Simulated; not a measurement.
**HSe+ (singlet): PBE, BLYP, r2SCAN, B97M-V, PBE0, B3LYP, wB97M-V, B2PLYP over vertical spin and charge gaps, def2-QZVPP**

How well do these functionals follow the top wave-function level for HSe+ (singlet) over vertical spin and charge gaps?

Program: an electronic-structure code, Gaussian basis. Level of theory: def2-QZVPP, all electrons in the functionals, frozen cores in the correlation of double hybrids and RPA. These are calculated values, not measurements.

To be run: PBE, BLYP, r2SCAN, B97M-V, PBE0, B3LYP, wB97M-V, B2PLYP, at charge 1, singlet; charge 0, doublet; charge 1, triplet.

6 further runs of the same task are left out: 6 set aside as unsound or not needed.

## Step 1: What is computed

The geometry is a PBE0/def2-TZVP stationary point (not a proven minimum). No spin-orbit coupling is included. The filled d shell of Se may be among the frozen orbitals whatever the setting's name suggests; the logs give the count.

2 atoms, charge 1, spin multiplicity 1.

Atoms are counted from 1 here; the program's logs count them from 0.

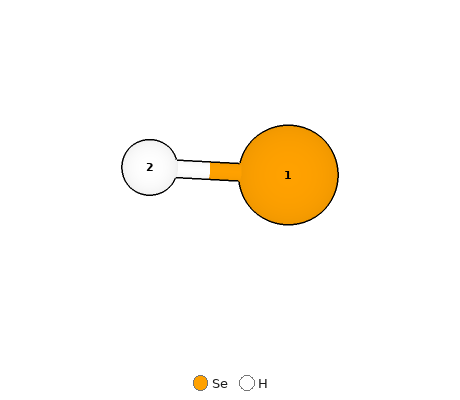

The geometry (selenium orange, hydrogen white); atoms are numbered from 1 in the order of the file.

No dispersion term is added; B97M-V, wB97M-V hold VV10 nonlocal correlation. B3LYP takes the VWN-RPA correlation.

The geometry shown and the zero of energy belong to the point charge 1, singlet. The yardstick, RCCSD(T), and other wave-function levels (R restricted, U unrestricted, valence and pair active spaces) come from earlier runs.

## Step 2: PBE, charge 1, singlet

Input file in.yaml:

```yaml
crystal:
  periodic: [false, false, false]
  atoms:
    - {symbol: Se, position_ang: [0.000000, 0.000000, 0.000000]}
    - {symbol: H, position_ang: [0.000000, 0.000000, 1.490000]}
basis:
  gaussian: {orbitals: "def2-QZVPP.json"}
total_charge: 1
magnetization: {spin_polarized: true, initial_magnetization: 0}
hamiltonian: {xc: {name: PBE}}
output: {orbitals: {seedname: orbitals}}
```

Run with:

```
> dft run in.yaml --threads 1 --pin off --events-out ev --progress --plain --max-ram 2393MiB
```

Log:

```text
Functional definition: PBE
  name "PBE"
  cite "Perdew, Burke & Ernzerhof, Phys. Rev. Lett. 77, 3865 (1996) doi:10.1103/PhysRevLett.77.3865"
  parent pbe
  parameter kappa = 0.804
  parameter beta = 0.06672455060314922
  exchange = pbe_x(kappa = kappa, mu = beta*pi^2/3)
  correlation = pbe_c(beta = beta)
562 factors; their error is unknown
mean field evaluation 1: about -65344.2662 eV, gradient 1.2e1 eV
mean field evaluation 2: about -65344.3721 eV, gradient 1.6e1 eV
mean field evaluation 4: about -65344.7744 eV, gradient 8.4e0 eV
mean field evaluation 8: about -65344.7341 eV, gradient 9.0e0 eV
mean field evaluation 16: about -65344.9821 eV, gradient 1.3e-5 eV
mean field evaluation 32: about -65344.9821 eV, gradient 5.7e-2 eV
mean field evaluation 64: about -65344.7895 eV, gradient 6.4e0 eV
mean field -65346.26605537 eV, -2401.4309842450 hartree, gradient 4.0e-6 eV, S^2 1.005449; 5 other end points of the search recorded, 0 dependent functions left out
reference -65346.26608599 eV, -2401.4309853702 hartree; 17, 17 occupied and 102, 102 virtual orbitals, 562 factors
Total energy: -65346.26608599 eV, -2401.4309853702 hartree
```

Run time: 7 s. Hardware: 1 thread of Arm Neoverse V2, shared host.

From the report: ⟨S²⟩ of the determinant 1.005 (pure singlet: 0.00). The determinant is far from a pure spin state, so its energy mixes those of several spin states (harmless only where they are near-degenerate, as at dissociation).

## Step 3: PBE, charge 0, doublet

in.yaml, as its differences from that of step 2:

```diff
@@ -7,4 +7,3 @@
   gaussian: {orbitals: "def2-QZVPP.json"}
-total_charge: 1
-magnetization: {spin_polarized: true, initial_magnetization: 0}
+magnetization: {spin_polarized: true, initial_magnetization: 1}
 hamiltonian: {xc: {name: PBE}}
```

Same command.

Log:

```text
Functional definition: PBE
  name "PBE"
  cite "Perdew, Burke & Ernzerhof, Phys. Rev. Lett. 77, 3865 (1996) doi:10.1103/PhysRevLett.77.3865"
  parent pbe
  parameter kappa = 0.804
  parameter beta = 0.06672455060314922
  exchange = pbe_x(kappa = kappa, mu = beta*pi^2/3)
  correlation = pbe_c(beta = beta)
562 factors; their error is unknown
mean field evaluation 1: about -65356.0703 eV, gradient 9.7e0 eV
mean field evaluation 2: about -65356.2267 eV, gradient 7.7e0 eV
mean field evaluation 4: about -65356.4117 eV, gradient 3.8e-1 eV
mean field evaluation 8: about -65356.4078 eV, gradient 8.5e-3 eV
mean field evaluation 16: about -65356.4077 eV, gradient 1.7e-1 eV
mean field -65356.40782532 eV, -2401.8036874161 hartree, gradient 6.8e-5 eV, S^2 0.753077; 1 other end points of the search recorded, 0 dependent functions left out
reference -65356.40785223 eV, -2401.8036884053 hartree; 18, 17 occupied and 101, 102 virtual orbitals, 562 factors
Total energy: -65356.40785223 eV, -2401.8036884053 hartree
```

It took 2.9 s on 1 thread of Arm Neoverse V2, shared host.

From the report: ⟨S²⟩ of the determinant 0.753 (pure doublet: 0.75).

From charge 1, singlet: -10.142 eV.

## Step 4: PBE, charge 1, triplet

in.yaml, as its differences from that of step 3:

```diff
@@ -7,3 +7,4 @@
   gaussian: {orbitals: "def2-QZVPP.json"}
-magnetization: {spin_polarized: true, initial_magnetization: 1}
+total_charge: 1
+magnetization: {spin_polarized: true, initial_magnetization: 2}
 hamiltonian: {xc: {name: PBE}}
```

The command is unchanged.

Log:

```text
Functional definition: PBE
  name "PBE"
  cite "Perdew, Burke & Ernzerhof, Phys. Rev. Lett. 77, 3865 (1996) doi:10.1103/PhysRevLett.77.3865"
  parent pbe
  parameter kappa = 0.804
  parameter beta = 0.06672455060314922
  exchange = pbe_x(kappa = kappa, mu = beta*pi^2/3)
  correlation = pbe_c(beta = beta)
562 factors; their error is unknown
mean field evaluation 1: about -65346.0432 eV, gradient 1.1e1 eV
mean field evaluation 2: about -65346.4412 eV, gradient 1.1e1 eV
mean field evaluation 4: about -65346.6878 eV, gradient 2.6e-1 eV
mean field evaluation 8: about -65346.6833 eV, gradient 6.0e-2 eV
mean field -65346.68326300 eV, -2401.4463163425 hartree, gradient 6.1e-5 eV, S^2 2.004498; 0 other end points of the search recorded, 0 dependent functions left out
reference -65346.68329566 eV, -2401.4463175428 hartree; 18, 16 occupied and 101, 103 virtual orbitals, 562 factors
Total energy: -65346.68329566 eV, -2401.4463175428 hartree
```

Wall time 2 s (1 thread of Arm Neoverse V2, shared host).

From the report: ⟨S²⟩ of the determinant 2.004 (pure triplet: 2.00).

From charge 1, singlet: -0.417 eV.

## Step 5: BLYP, charge 1, singlet

in.yaml, as its differences from that of step 4:

```diff
@@ -8,4 +8,3 @@
 total_charge: 1
-magnetization: {spin_polarized: true, initial_magnetization: 2}
-hamiltonian: {xc: {name: PBE}}
-output: {orbitals: {seedname: orbitals}}
+magnetization: {spin_polarized: true, initial_magnetization: 0}
+hamiltonian: {xc: {name: BLYP}}
```

Same command.

Log, cut to the lines that bear on the results:

```text
Functional definition: BLYP
  name "BLYP"
  cite "Becke, Phys. Rev. A 38, 3098 (1988) doi:10.1103/PhysRevA.38.3098"
  cite "Lee, Yang & Parr, Phys. Rev. B 37, 785 (1988) doi:10.1103/PhysRevB.37.785"
[...]
562 factors; their error is unknown
[...]
mean field -65357.35681840 eV, -2401.8385622687 hartree, gradient 2.8e-6 eV, S^2 1.004028; 5 other end points of the search recorded, 0 dependent functions left out
reference -65357.35704226 eV, -2401.8385704953 hartree; 17, 17 occupied and 102, 102 virtual orbitals, 562 factors
Total energy: -65357.35704226 eV, -2401.8385704953 hartree
```

It took 7.5 s on 1 thread of Arm Neoverse V2, shared host.

From the report: ⟨S²⟩ of the determinant 1.004 (pure singlet: 0.00). The determinant is far from a pure spin state, so its energy mixes those of several spin states (harmless only where they are near-degenerate, as at dissociation).

## Step 6: BLYP, charge 0, doublet

in.yaml, as its differences from that of step 5:

```diff
@@ -7,4 +7,3 @@
   gaussian: {orbitals: "def2-QZVPP.json"}
-total_charge: 1
-magnetization: {spin_polarized: true, initial_magnetization: 0}
+magnetization: {spin_polarized: true, initial_magnetization: 1}
 hamiltonian: {xc: {name: BLYP}}
```

The command is unchanged.

Log:

```text
Functional definition: BLYP
  name "BLYP"
  cite "Becke, Phys. Rev. A 38, 3098 (1988) doi:10.1103/PhysRevA.38.3098"
  cite "Lee, Yang & Parr, Phys. Rev. B 37, 785 (1988) doi:10.1103/PhysRevB.37.785"
  parameter beta = 0.0042
  parameter a = 0.04918
  parameter b = 0.132
  parameter c = 0.2533
  parameter d = 0.349
  exchange = b88_x(beta = beta)
  correlation = lyp_c(a = a, b = b, c = c, d = d)
562 factors; their error is unknown
mean field evaluation 1: about -65367.0082 eV, gradient 1.0e1 eV
mean field evaluation 2: about -65366.9392 eV, gradient 1.1e1 eV
mean field evaluation 4: about -65367.3687 eV, gradient 1.7e0 eV
mean field evaluation 8: about -65367.3806 eV, gradient 1.1e-1 eV
mean field evaluation 16: about -65367.3807 eV, gradient 8.8e-6 eV
mean field -65367.38065192 eV, -2402.2069313561 hartree, gradient 8.5e-6 eV, S^2 0.752225; 1 other end points of the search recorded, 0 dependent functions left out
reference -65367.38087225 eV, -2402.2069394532 hartree; 18, 17 occupied and 101, 102 virtual orbitals, 562 factors
Total energy: -65367.38087225 eV, -2402.2069394532 hartree
```

Run time: 2.9 s. Hardware: 1 thread of Arm Neoverse V2, shared host.

From the report: ⟨S²⟩ of the determinant 0.752 (pure doublet: 0.75).

From charge 1, singlet: -10.024 eV.

## Step 7: BLYP, charge 1, triplet

in.yaml, as its differences from that of step 6:

```diff
@@ -7,3 +7,4 @@
   gaussian: {orbitals: "def2-QZVPP.json"}
-magnetization: {spin_polarized: true, initial_magnetization: 1}
+total_charge: 1
+magnetization: {spin_polarized: true, initial_magnetization: 2}
 hamiltonian: {xc: {name: BLYP}}
```

Launched as before.

Log:

```text
Functional definition: BLYP
  name "BLYP"
  cite "Becke, Phys. Rev. A 38, 3098 (1988) doi:10.1103/PhysRevA.38.3098"
  cite "Lee, Yang & Parr, Phys. Rev. B 37, 785 (1988) doi:10.1103/PhysRevB.37.785"
  parameter beta = 0.0042
  parameter a = 0.04918
  parameter b = 0.132
  parameter c = 0.2533
  parameter d = 0.349
  exchange = b88_x(beta = beta)
  correlation = lyp_c(a = a, b = b, c = c, d = d)
562 factors; their error is unknown
mean field evaluation 1: about -65356.9737 eV, gradient 1.2e1 eV
mean field evaluation 2: about -65357.4107 eV, gradient 1.1e1 eV
mean field evaluation 4: about -65357.6936 eV, gradient 2.8e-1 eV
mean field evaluation 8: about -65357.6891 eV, gradient 6.3e-2 eV
mean field evaluation 16: about -65357.6891 eV, gradient 5.0e-6 eV
mean field -65357.68913945 eV, -2401.8507748419 hartree, gradient 5.0e-6 eV, S^2 2.003209; 0 other end points of the search recorded, 0 dependent functions left out
reference -65357.68936471 eV, -2401.8507831201 hartree; 18, 16 occupied and 101, 103 virtual orbitals, 562 factors
Total energy: -65357.68936471 eV, -2401.8507831201 hartree
```

Run time: 2.4 s. Hardware: 1 thread of Arm Neoverse V2, shared host.

From the report: ⟨S²⟩ of the determinant 2.003 (pure triplet: 2.00).

From charge 1, singlet: -0.332 eV.

## Step 8: r2SCAN, charge 1, singlet

in.yaml, as its differences from that of step 7:

```diff
@@ -8,3 +8,3 @@
 total_charge: 1
-magnetization: {spin_polarized: true, initial_magnetization: 2}
-hamiltonian: {xc: {name: BLYP}}
+magnetization: {spin_polarized: true, initial_magnetization: 0}
+hamiltonian: {xc: {name: r2SCAN}}
```

Launched as before.

Log, cut to the lines that bear on the results:

```text
Functional definition: r2SCAN
  name "r2SCAN"
  cite "Furness, Kaplan, Ning, Perdew & Sun, J. Phys. Chem. Lett. 11, 8208 (2020) doi:10.1021/acs.jpclett.0c02405"
  cite "Furness, Kaplan, Ning, Perdew & Sun, J. Phys. Chem. Lett. 11, 9248 (2020) doi:10.1021/acs.jpclett.0c03077"
  parent r2scan
[...]
562 factors; their error is unknown
[...]
mean field -65355.75060730 eV, -2401.7795350995 hartree, gradient 9.8e-6 eV, S^2 1.011814; 4 other end points of the search recorded, 0 dependent functions left out
reference -65355.75061882 eV, -2401.7795355227 hartree; 17, 17 occupied and 102, 102 virtual orbitals, 562 factors
Total energy: -65355.75061882 eV, -2401.7795355227 hartree
```

It took 18 s on 1 thread of Arm Neoverse V2, shared host.

From the report: ⟨S²⟩ of the determinant 1.012 (pure singlet: 0.00). The determinant is far from a pure spin state, so its energy mixes those of several spin states (harmless only where they are near-degenerate, as at dissociation).

## Step 9: r2SCAN, charge 0, doublet

in.yaml, as its differences from that of step 8:

```diff
@@ -7,4 +7,3 @@
   gaussian: {orbitals: "def2-QZVPP.json"}
-total_charge: 1
-magnetization: {spin_polarized: true, initial_magnetization: 0}
+magnetization: {spin_polarized: true, initial_magnetization: 1}
 hamiltonian: {xc: {name: r2SCAN}}
```

Same command.

Log:

```text
Functional definition: r2SCAN
  name "r2SCAN"
  cite "Furness, Kaplan, Ning, Perdew & Sun, J. Phys. Chem. Lett. 11, 8208 (2020) doi:10.1021/acs.jpclett.0c02405"
  cite "Furness, Kaplan, Ning, Perdew & Sun, J. Phys. Chem. Lett. 11, 9248 (2020) doi:10.1021/acs.jpclett.0c03077"
  parent r2scan
  parameter k0 = 0.174
  parameter k1 = 0.065
  parameter a1 = 4.9479
  exchange = r2scan_x(k0 = k0, k1 = k1, a1 = a1)
  correlation = r2scan_c
562 factors; their error is unknown
mean field evaluation 1: about -65365.6419 eV, gradient 7.5e0 eV
mean field evaluation 2: about -65365.8177 eV, gradient 4.8e0 eV
mean field evaluation 4: about -65365.8972 eV, gradient 3.5e-1 eV
mean field evaluation 8: about -65365.8926 eV, gradient 9.1e-3 eV
mean field evaluation 16: about -65365.5876 eV, gradient 6.9e0 eV
mean field -65365.89262834 eV, -2402.1522474980 hartree, gradient 2.0e-5 eV, S^2 0.755764; 1 other end points of the search recorded, 0 dependent functions left out
reference -65365.89263851 eV, -2402.1522478719 hartree; 18, 17 occupied and 101, 102 virtual orbitals, 562 factors
Total energy: -65365.89263851 eV, -2402.1522478719 hartree
```

Wall time 6 s (1 thread of Arm Neoverse V2, shared host).

From the report: ⟨S²⟩ of the determinant 0.756 (pure doublet: 0.75).

From charge 1, singlet: -10.142 eV.

## Step 10: r2SCAN, charge 1, triplet

in.yaml, as its differences from that of step 9:

```diff
@@ -7,3 +7,4 @@
   gaussian: {orbitals: "def2-QZVPP.json"}
-magnetization: {spin_polarized: true, initial_magnetization: 1}
+total_charge: 1
+magnetization: {spin_polarized: true, initial_magnetization: 2}
 hamiltonian: {xc: {name: r2SCAN}}
```

Same command.

Log:

```text
Functional definition: r2SCAN
  name "r2SCAN"
  cite "Furness, Kaplan, Ning, Perdew & Sun, J. Phys. Chem. Lett. 11, 8208 (2020) doi:10.1021/acs.jpclett.0c02405"
  cite "Furness, Kaplan, Ning, Perdew & Sun, J. Phys. Chem. Lett. 11, 9248 (2020) doi:10.1021/acs.jpclett.0c03077"
  parent r2scan
  parameter k0 = 0.174
  parameter k1 = 0.065
  parameter a1 = 4.9479
  exchange = r2scan_x(k0 = k0, k1 = k1, a1 = a1)
  correlation = r2scan_c
562 factors; their error is unknown
mean field evaluation 1: about -65355.6295 eV, gradient 1.1e1 eV
mean field evaluation 2: about -65355.9693 eV, gradient 1.1e1 eV
mean field evaluation 4: about -65356.1510 eV, gradient 3.3e-1 eV
mean field evaluation 8: about -65356.1460 eV, gradient 9.7e-3 eV
mean field -65356.14600506 eV, -2401.7940656992 hartree, gradient 1.7e-5 eV, S^2 2.008195; 0 other end points of the search recorded, 0 dependent functions left out
reference -65356.14601691 eV, -2401.7940661346 hartree; 18, 16 occupied and 101, 103 virtual orbitals, 562 factors
Total energy: -65356.14601691 eV, -2401.7940661346 hartree
```

Run time: 4.4 s. Hardware: 1 thread of Arm Neoverse V2, shared host.

From the report: ⟨S²⟩ of the determinant 2.008 (pure triplet: 2.00).

From charge 1, singlet: -0.395 eV.

## Step 11: B97M-V, charge 1, singlet

in.yaml, as its differences from that of step 10:

```diff
@@ -8,3 +8,3 @@
 total_charge: 1
-magnetization: {spin_polarized: true, initial_magnetization: 2}
-hamiltonian: {xc: {name: r2SCAN}}
+magnetization: {spin_polarized: true, initial_magnetization: 0}
+hamiltonian: {xc: {name: B97M-V}}
```

Launched as before.

Log, cut to the lines that bear on the results:

```text
Functional definition: B97M-V
  name "B97M-V"
  cite "Mardirossian & Head-Gordon, J. Chem. Phys. 142, 074111 (2015) doi:10.1063/1.4907719"
  cite "Becke, J. Chem. Phys. 107, 8554 (1997) doi:10.1063/1.475007"
  cite "Vydrov & Van Voorhis, J. Chem. Phys. 133, 244103 (2010) doi:10.1063/1.3521275"
  # Of w^i u^j: cxij and so on, Table III.
[...]
  gx(w, u) = cx00 + cx01*u + cx02*u^2 + (cx10 + cx11*u)*w
  gss(w, u) = css00 + css02*u^2 + css10*w + (css32*w^3 + css42*w^4)*u^2
  gos(w, u) = cos00 + cos01*u + cos03*u^3 + cos10*w + cos32*w^3*u^2
[...]
      + integral(e_c_pw_mod_opposite_spin*gos(b97_w_opposite, b97_u_opposite)) + vv10(b, c)
562 factors; their error is unknown
[...]
mean field -65344.07911656 eV, -2401.3506157261 hartree, gradient 8.0e-6 eV, S^2 1.008402; 4 other end points of the search recorded, 0 dependent functions left out
reference -65344.07916120 eV, -2401.3506173663 hartree; 17, 17 occupied and 102, 102 virtual orbitals, 562 factors
Total energy: -65344.07916120 eV, -2401.3506173663 hartree
```

Run time: 25 s. Hardware: 1 thread of Arm Neoverse V2, shared host.

From the report: ⟨S²⟩ of the determinant 1.008 (pure singlet: 0.00). The determinant is far from a pure spin state, so its energy mixes those of several spin states (harmless only where they are near-degenerate, as at dissociation).

## Step 12: B97M-V, charge 0, doublet

in.yaml, as its differences from that of step 11:

```diff
@@ -7,4 +7,3 @@
   gaussian: {orbitals: "def2-QZVPP.json"}
-total_charge: 1
-magnetization: {spin_polarized: true, initial_magnetization: 0}
+magnetization: {spin_polarized: true, initial_magnetization: 1}
 hamiltonian: {xc: {name: B97M-V}}
```

Launched as before.

Log, cut to the lines that bear on the results:

```text
Functional definition: B97M-V
  name "B97M-V"
  cite "Mardirossian & Head-Gordon, J. Chem. Phys. 142, 074111 (2015) doi:10.1063/1.4907719"
  cite "Becke, J. Chem. Phys. 107, 8554 (1997) doi:10.1063/1.475007"
  cite "Vydrov & Van Voorhis, J. Chem. Phys. 133, 244103 (2010) doi:10.1063/1.3521275"
  # Of w^i u^j: cxij and so on, Table III.
[...]
  gx(w, u) = cx00 + cx01*u + cx02*u^2 + (cx10 + cx11*u)*w
  gss(w, u) = css00 + css02*u^2 + css10*w + (css32*w^3 + css42*w^4)*u^2
  gos(w, u) = cos00 + cos01*u + cos03*u^3 + cos10*w + cos32*w^3*u^2
[...]
      + integral(e_c_pw_mod_opposite_spin*gos(b97_w_opposite, b97_u_opposite)) + vv10(b, c)
562 factors; their error is unknown
[...]
mean field -65354.24738151 eV, -2401.7242925704 hartree, gradient 4.4e-5 eV, S^2 0.754920; 1 other end points of the search recorded, 0 dependent functions left out
reference -65354.24742055 eV, -2401.7242940054 hartree; 18, 17 occupied and 101, 102 virtual orbitals, 562 factors
Total energy: -65354.24742055 eV, -2401.7242940054 hartree
```

Wall time 12 s (1 thread of Arm Neoverse V2, shared host).

From the report: ⟨S²⟩ of the determinant 0.755 (pure doublet: 0.75).

From charge 1, singlet: -10.168 eV.

## Step 13: B97M-V, charge 1, triplet

in.yaml, as its differences from that of step 12:

```diff
@@ -7,3 +7,4 @@
   gaussian: {orbitals: "def2-QZVPP.json"}
-magnetization: {spin_polarized: true, initial_magnetization: 1}
+total_charge: 1
+magnetization: {spin_polarized: true, initial_magnetization: 2}
 hamiltonian: {xc: {name: B97M-V}}
```

Same command.

Log, cut to the lines that bear on the results:

```text
Functional definition: B97M-V
  name "B97M-V"
  cite "Mardirossian & Head-Gordon, J. Chem. Phys. 142, 074111 (2015) doi:10.1063/1.4907719"
  cite "Becke, J. Chem. Phys. 107, 8554 (1997) doi:10.1063/1.475007"
  cite "Vydrov & Van Voorhis, J. Chem. Phys. 133, 244103 (2010) doi:10.1063/1.3521275"
  # Of w^i u^j: cxij and so on, Table III.
[...]
  gx(w, u) = cx00 + cx01*u + cx02*u^2 + (cx10 + cx11*u)*w
  gss(w, u) = css00 + css02*u^2 + css10*w + (css32*w^3 + css42*w^4)*u^2
  gos(w, u) = cos00 + cos01*u + cos03*u^3 + cos10*w + cos32*w^3*u^2
[...]
      + integral(e_c_pw_mod_opposite_spin*gos(b97_w_opposite, b97_u_opposite)) + vv10(b, c)
562 factors; their error is unknown
[...]
mean field -65344.52436367 eV, -2401.3669782555 hartree, gradient 7.4e-5 eV, S^2 2.006314; 0 other end points of the search recorded, 0 dependent functions left out
reference -65344.52441045 eV, -2401.3669799746 hartree; 18, 16 occupied and 101, 103 virtual orbitals, 562 factors
Total energy: -65344.52441045 eV, -2401.3669799746 hartree
```

Wall time 8.5 s (1 thread of Arm Neoverse V2, shared host).

From the report: ⟨S²⟩ of the determinant 2.006 (pure triplet: 2.00).

From charge 1, singlet: -0.445 eV.

## Step 14: PBE0, charge 1, singlet

in.yaml, as its differences from that of step 13:

```diff
@@ -8,3 +8,4 @@
 total_charge: 1
-magnetization: {spin_polarized: true, initial_magnetization: 2}
-hamiltonian: {xc: {name: B97M-V}}
+magnetization: {spin_polarized: true, initial_magnetization: 0}
+hamiltonian: {xc: {name: PBE0}}
+output: {orbitals: {seedname: orbitals}}
```

Same command.

Log:

```text
Functional definition: PBE0
  name "PBE0"
  cite "Adamo & Barone, J. Chem. Phys. 110, 6158 (1999) doi:10.1063/1.478522"
  cite "Perdew, Burke & Ernzerhof, Phys. Rev. Lett. 77, 3865 (1996) doi:10.1103/PhysRevLett.77.3865"
  parent pbe
  parameter a = 0.25
  parameter kappa = 0.804
  parameter beta = 0.06672455060314922
  exchange = (1 - a)*pbe_x(kappa = kappa, mu = beta*pi^2/3) + a*exact_x
  correlation = pbe_c(beta = beta)
624 factors; their error is unknown
mean field evaluation 1: about -65346.4145 eV, gradient 1.0e1 eV
mean field evaluation 2: about -65346.6782 eV, gradient 8.9e0 eV
mean field evaluation 4: about -65346.7819 eV, gradient 2.2e-1 eV
mean field evaluation 8: about -65346.9821 eV, gradient 5.2e-3 eV
mean field evaluation 16: about -65348.3229 eV, gradient 6.3e-1 eV
mean field evaluation 32: about -65348.3321 eV, gradient 1.6e-1 eV
mean field -65348.33192520 eV, -2401.5069035609 hartree, gradient 1.3e-5 eV, S^2 1.008553; 4 other end points of the search recorded, 0 dependent functions left out
reference -65348.33194851 eV, -2401.5069044175 hartree; 17, 17 occupied and 102, 102 virtual orbitals, 624 factors
Total energy: -65348.33194851 eV, -2401.5069044175 hartree
```

Run time: 8 s. Hardware: 1 thread of Arm Neoverse V2, shared host.

From the report: ⟨S²⟩ of the determinant 1.009 (pure singlet: 0.00). The determinant is far from a pure spin state, so its energy mixes those of several spin states (harmless only where they are near-degenerate, as at dissociation).

(Part 1 of 2 ends here.)
